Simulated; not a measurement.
# A sum rule for HfS₂

HfS₂ in the trigonal space group P3̄m1, a = 3.640 Å and c = 6.056 Å. The program computed the response with PBE, for independent particles, on a mesh of 9 × 9 × 4 k-points, with Gaussian lines of 0.17 eV full width. The field points along the optic axis.

All transitions between bands add to the electrons' share of the dielectric constant, ε∞, each weighted by the inverse of its energy.

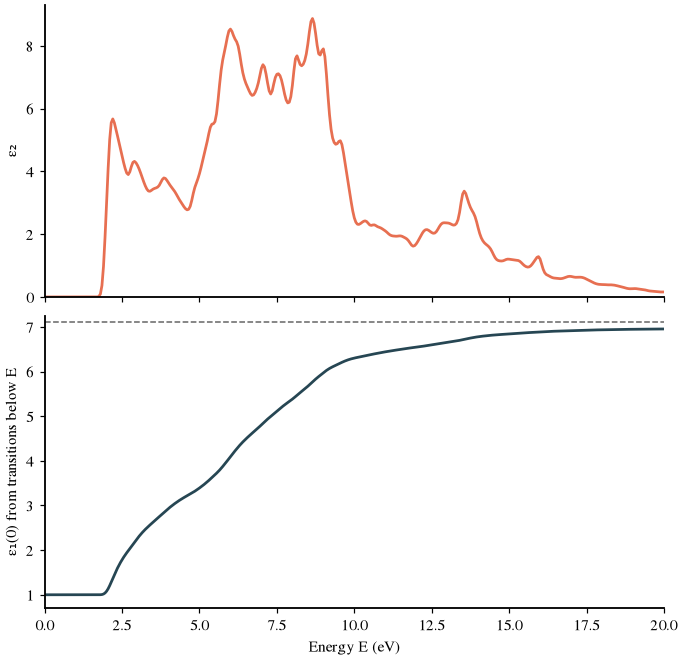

The lower curve adds up the transitions by ε₁(0) = 1 + (2/π) ∫ ε₂(E)/E dE, from zero to the energy on the axis. The dashed line marks where the run's own curve of ε₁ starts, 7.11. Half of what exceeds 1 is reached at 6.0 eV; transitions above 8 eV add 1.73. The integral ends at 6.95, so a small part comes from transitions beyond the plot. Weighted with E instead of 1/E, the same integral counts electrons: up to 20 eV it comes to 14.8 electrons for each HfS₂.

Without local fields ε∞ as a rule comes out larger than with them. The attraction between electron and hole is left out; it would move strength to lower energies. Two errors of the gap work against each other: PBE as a rule makes it too small, and leaving out spin–orbit coupling, which is sizeable for Hf, as a rule makes it too large.

Cost of the run (SCF and optical response, PBE, HfS2, 3 atoms, k-mesh 7×7×4, cutoff 420 eV, dense mesh 9×9×4): 47 s of wall time on 4 threads of Intel Xeon Platinum 8488C (Sapphire Rapids), shared host.
